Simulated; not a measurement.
# Band structure of MoSi₂

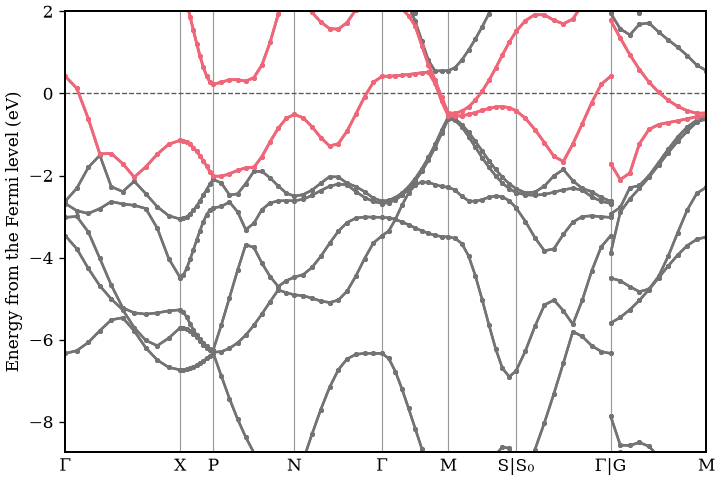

MoSi₂, tetragonal, space group I4/mmm (No. 139), with a = 3.200 Å and c = 7.861 Å. These bands were calculated with the PBE functional and spin–orbit coupling (a plane-wave cutoff of 420 eV and 16 × 16 × 16 k-points). Dots are the computed points. Zero is the Fermi level.

There is no gap: two bands pass through the Fermi level on the path, each holding both spins. The lowest of them runs from −2.10 eV between G and M (about 10 % of the way from G) to 0.52 eV between M and Γ (about 30 % of the way from M). Another, higher up, runs from −0.49 eV between M and G (about 10 % of the way from M) to 3.06 eV at Γ.

Run time: 5.5 min on 2 threads of Arm Neoverse V1, shared host (SCF, bands and DOS, PBE, spin-orbit, Si2Mo, 3 atoms, k-mesh 16×16×16, cutoff 420 eV, dense mesh 28×28×28).
